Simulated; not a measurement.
## Run report: B$_{4}$, single-point calculation

System: B$_{4}$, multiplicity 5.
Method: UKS PBE0-D4/def2-TZVP.

The geometry comes from this level: PBE-D4/def2-TZVP.

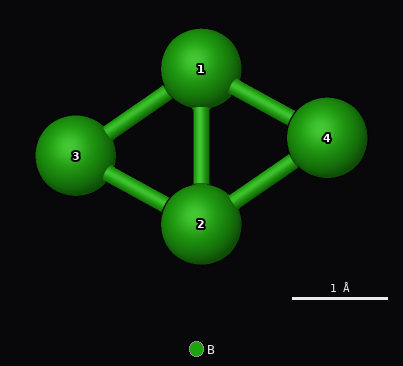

Figure 1. The input geometry (ball-and-stick view, seen at a tilt; atoms are numbered from 1 in the order of the input). Bond lengths as drawn: B–B 1.64 to 1.67 Å.

### Input
```yaml
crystal:
  periodic: [false, false, false]
  atoms:
    - {symbol: B, position_ang: [-0.462298, 0.693730, 0.038741]}
    - {symbol: B, position_ang: [0.462579, -0.693822, -0.033219]}
    - {symbol: B, position_ang: [-1.172237, -0.783596, 0.043181]}
    - {symbol: B, position_ang: [1.171956, 0.783697, -0.048702]}
basis:
  gaussian: {orbitals: def2-TZVP, initial_orbitals: start.molden}
magnetization: {spin_polarized: true, initial_magnetization: 4}
hamiltonian: {xc: pbe0, dispersion: d4}
output: {orbitals: {seedname: orbitals}}
```

Run on 4 threads of Arm Neoverse V2, 23 GiB of memory available, shared host.

Command:
```bash
dft run in.yaml --threads 4 --pin off --events-out ev --progress --plain --max-ram 3916MiB
```

### The program's output
```
Functional definition: PBE0
  name "PBE0"
  cite "Adamo & Barone, J. Chem. Phys. 110, 6158 (1999) doi:10.1063/1.478522"
  cite "Perdew, Burke & Ernzerhof, Phys. Rev. Lett. 77, 3865 (1996) doi:10.1103/PhysRevLett.77.3865"
  parent pbe
  parameter a = 0.25
  parameter kappa = 0.804
  parameter beta = 0.06672455060314922
  exchange = (1 - a)*pbe_x(kappa = kappa, mu = beta*pi^2/3) + a*exact_x
  correlation = pbe_c(beta = beta)
676 factors; their error is unknown
mean field evaluation 1: about -2692.2406 eV, gradient 4.0e0 eV
mean field evaluation 2: about -2692.2906 eV, gradient 5.2e-2 eV
mean field evaluation 4: about -2692.2982 eV, gradient 1.2e-4 eV
mean field evaluation 8: about -2688.5406 eV, gradient 2.4e1 eV
mean field evaluation 16: about -2692.2982 eV, gradient 3.1e-3 eV
mean field evaluation 32: about -2691.2942 eV, gradient 4.4e0 eV
mean field -2692.29816262 eV, -98.9401325711 hartree, gradient 1.5e-5 eV, S^2 6.009649; 5 other end points of the search recorded, 0 dependent functions left out
reference -2692.29819093 eV, -98.9401336115 hartree; 12, 8 occupied and 112, 116 virtual orbitals, 676 factors
Total energy: -2692.36948142 eV, -98.9427534884 hartree
```

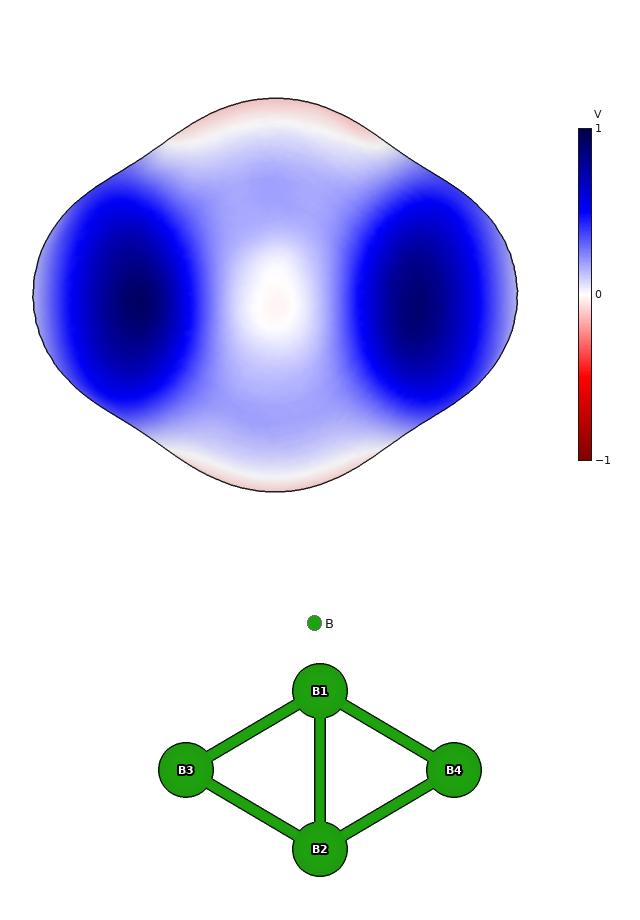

Figure 2. The electrostatic potential painted on the density surface at 0.002 e/bohr³, seen face on; red is negative and blue positive. The bare structure is drawn below in the same view.

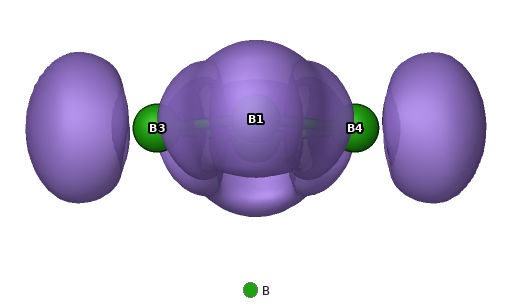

Figure 3. Isosurface of the ELF at 0.75 (purple), seen from the side. Only the valence region is drawn (cores and ρ < 0.01 e/Å³ removed).

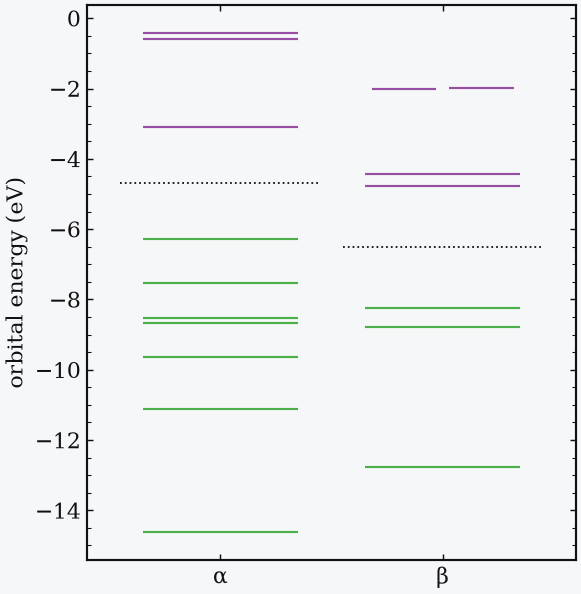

Figure 4. Orbital energies near the frontier for α and β spins; the dotted line parts filled from empty levels, and levels within 0.02 eV of each other stand side by side. α: highest filled −6.29 eV, lowest empty −3.10 eV, 3.19 eV apart; β: highest filled −8.23 eV, lowest empty −4.78 eV, 3.45 eV apart.

### Results in brief

| quantity | value |
| --- | --- |
| outcome | converged |
| total energy | −2692.3695 eV |
| mean-field energy | −2692.2982 eV |
| dispersion energy | −0.0713 eV |
| ⟨S²⟩ | 6.010 |
| SCF solution under orbital rotations | stable |
| HOMO (either spin) | −6.29 eV |
| LUMO (either spin) | −4.78 eV |
| wall time | 1.2 s (CPU time 4.3 s) |
| peak memory | 0.24 GiB |
